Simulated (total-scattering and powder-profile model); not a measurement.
# How small crystallites broaden the lines of ZnCr₂S₄

ZnCr₂S₄ (space group Imma, No. 74), a = 7.105 Å, b = 7.222 Å and c = 9.721 Å (computed by DFT). The lines were simulated for Cu Kα₁ radiation with everything equal but the crystallites: large ones, ones of 50 nm and 30 nm, and ones with a microstrain of 0.2 %. The left panel shows the shape that the simulation gives one line, without its neighbours; the right one shows the widths of all lines.

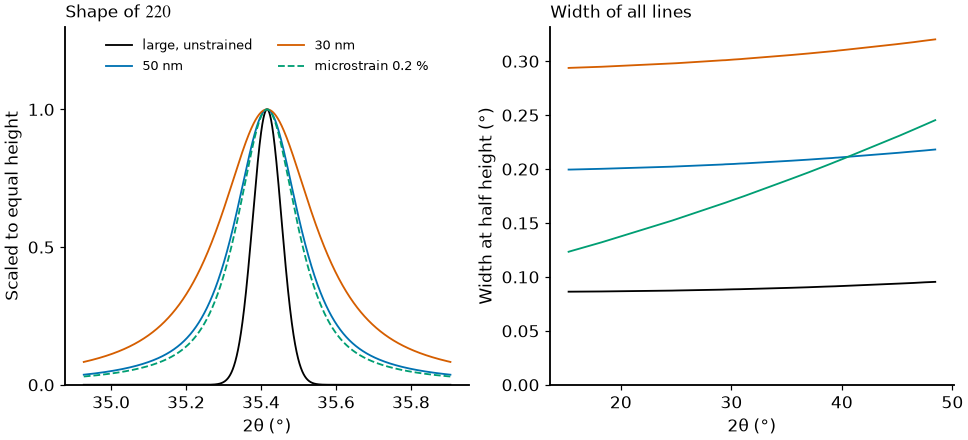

(220) at 35.4° is 0.090° wide for large, unstrained crystallites, which is the instrument's share, and 0.306° for crystallites of 30 nm. Scherrer's formula D = 0.9λ/(β cos θ), with the difference of 0.216° as β, gives 39 nm against the 30 nm put in; the two widths don't simply add, since the instrument's part is Gaussian and that of the size Lorentzian. Microstrain, a spread of the lattice constants, broadens lines by 4ε tan θ and so acts most at high angles (0.123° to 0.245° wide over this range at 0.2 %), while the size broadens them by 1/cos θ, nearly evenly at low angles. That difference tells the two apart.
